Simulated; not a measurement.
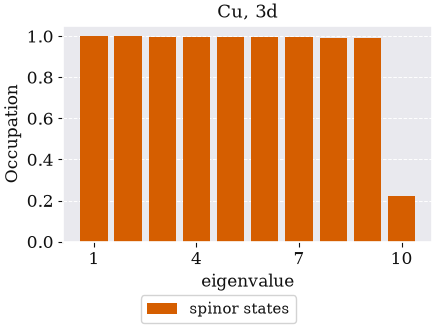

Eigenvalues of the local occupation matrix of the d shell (Löwdin-orthogonalised atomic projectors).

System: K$_{2}$CuF$_{4}$, space group I4/mmm, 7 atoms in the cell, K2CuF4 type.

```yaml
crystal:
  lattice:
    - [-2.07350, 2.07350, 6.36500]
    - [2.07350, -2.07350, 6.36500]
    - [2.07350, 2.07350, -6.36500]
  atoms:
    - { symbol: K, position: [0.35690, 0.35690, 0.00000] }
    - { symbol: K, position: [0.64310, 0.64310, 0.00000] }
    - { symbol: Cu, position: [0.00000, 0.00000, 0.00000] }
    - { symbol: F, position: [0.00000, 0.50000, 0.50000] }
    - { symbol: F, position: [0.50000, 0.00000, 0.50000] }
    - { symbol: F, position: [0.15230, 0.15230, 0.00000] }
    - { symbol: F, position: [0.84770, 0.84770, 0.00000] }
```

Method: DFT PBEsol+U, spin-orbit coupling, plane waves, PAW, Ueff = 6 eV on Cu d, 6×6×6 k mesh, 420 eV cutoff, Gaussian smearing of 0.05 eV.

> How many states of the shell are filled, counting eigenvalues over 0.6?

Counting eigenvalues over 0.6 as filled, Cu has 9 filled d states (d⁹); the eigenvalues sum to 9.2. The small eigenvalues come from mixing with neighbours' orbitals.

The run is magnetic, with a net spin moment of 1.0 μB a cell, so time reversal doesn't pair the spinor levels. Start of the run: spin-orbit coupling, direction held. Such runs often end in metastable states, so this need not be the lowest one. Moments were held by a constraint, so this isn't a free state.

Time and hardware: a run of the calculation behind this (7 atoms in its input) needed 5.3 min of wall time on 4 threads of Arm Neoverse V1, with a peak memory of 1.9 GiB. Command: `dft run input.yaml --threads 4 --pin off --max-ram 6144MiB --backend cpu --events-out ev --progress --plain --runs-dir out`. The host was shared, and the program was a development build.
